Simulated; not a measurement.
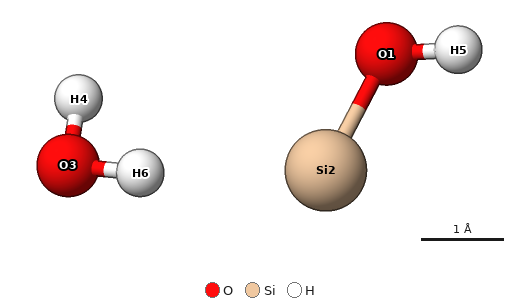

The structure (ball-and-stick view, seen at a tilt; atoms are numbered from 1 in the order of the input). Bond lengths as drawn: H–O 0.96 to 1.00 Å and O–Si 1.72 Å.

# Run report: SiH₃O₂ (charge −1), single-point calculation

The run: single-point calculation of SiH₃O₂, charge −1. Method and program: RKS PBE-D4/def2-TZVPPD.

The geometry comes from this level: PBE0-D4/def2-TZVPD.

## The input
```yaml
crystal:
  periodic: [false, false, false]
  atoms:
    - {symbol: O, position_ang: [-1.555173, 1.159548, -0.311448]}
    - {symbol: Si, position_ang: [-1.299492, -0.517848, -0.606218]}
    - {symbol: O, position_ang: [1.885952, -1.083925, 0.747916]}
    - {symbol: H, position_ang: [2.041583, -0.180332, 1.039013]}
    - {symbol: H, position_ang: [-2.416250, 1.390290, -0.657750]}
    - {symbol: H, position_ang: [0.971264, -1.004552, 0.339531]}
basis:
  gaussian: {orbitals: "def2-TZVPPD.json"}
total_charge: -1
hamiltonian: {xc: pbe, dispersion: d4}
```

Hardware: 2 threads of Arm Neoverse V2, 23 GiB of memory available, shared host.

Launched with:
```bash
dft run in.yaml --threads 2 --pin off --events-out ev --progress --plain --max-ram 4352MiB
```

## The program's output
```
Functional definition: PBE
  name "PBE"
  cite "Perdew, Burke & Ernzerhof, Phys. Rev. Lett. 77, 3865 (1996) doi:10.1103/PhysRevLett.77.3865"
  parent pbe
  parameter kappa = 0.804
  parameter beta = 0.06672455060314922
  exchange = pbe_x(kappa = kappa, mu = beta*pi^2/3)
  correlation = pbe_c(beta = beta)
850 factors; their error is unknown
mean field evaluation 1: about -12012.2797 eV, gradient 3.1e1 eV
mean field evaluation 2: about -12004.2460 eV, gradient 7.4e1 eV
mean field evaluation 4: about -12013.9553 eV, gradient 4.2e0 eV
mean field evaluation 8: about -12014.0036 eV, gradient 1.1e-1 eV
mean field evaluation 16: about -12013.9910 eV, gradient 3.7e-4 eV
mean field evaluation 32: about -12012.7411 eV, gradient 3.3e-1 eV
mean field -12013.99096456 eV, -441.5060245719 hartree, gradient 6.2e-5 eV, S^2 0.000000; 4 other end points of the search recorded, 0 dependent functions left out
reference -12013.99100914 eV, -441.5060262103 hartree; 17, 17 occupied and 162, 162 virtual orbitals, 850 factors
Total energy: -12014.06906930 eV, -441.5088948683 hartree
```

## Summary

```tsv
quantity	value
outcome	converged
total energy	−12014.0691 eV
mean-field energy	−12013.9910 eV
dispersion energy	−0.0781 eV
SCF solution under orbital rotations	stable
wall time	2.4 s (CPU time 4.5 s)
peak memory	0.18 GiB
```
